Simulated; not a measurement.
# Thermal conductivity of CaO

Lime (CaO) in the cubic space group Fm3̄m; a = 4.795 Å. r²SCAN force constants from the program, at the computed lattice constants; third-order terms from a 3 × 3 × 3 supercell, between atoms up to 4.3 Å apart, 23 × 23 × 23 phonon wavevectors.

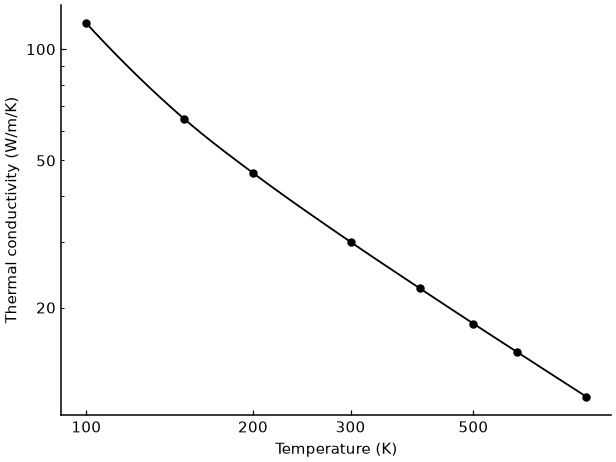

At 300 K the lattice conducts 30 W/m/K. From 300 K up the conductivity falls as T to the power −0.98, close to the 1/T that scattering between three phonons gives. Three-phonon scattering and scattering by natural isotopes are included in the relaxation-time approximation, which counts normal processes as resistive and so tends to lie low. Four-phonon processes, which would lower the values, aren't included, nor are surfaces and defects, which limit real samples at low temperature.

Cost of the run (finite-displacement phonons and thermal conductivity, r2SCAN, CaO, 2 atoms in the unit cell, k-mesh 12×12×12, cutoff 500 eV, q-mesh 6×6×6, third-order supercell 3×3×3, dense mesh 23×23×23): 14 min of wall time on 1 × NVIDIA GB200 (shared by up to 2 runs) with 18 threads of Arm Neoverse V2, shared host.
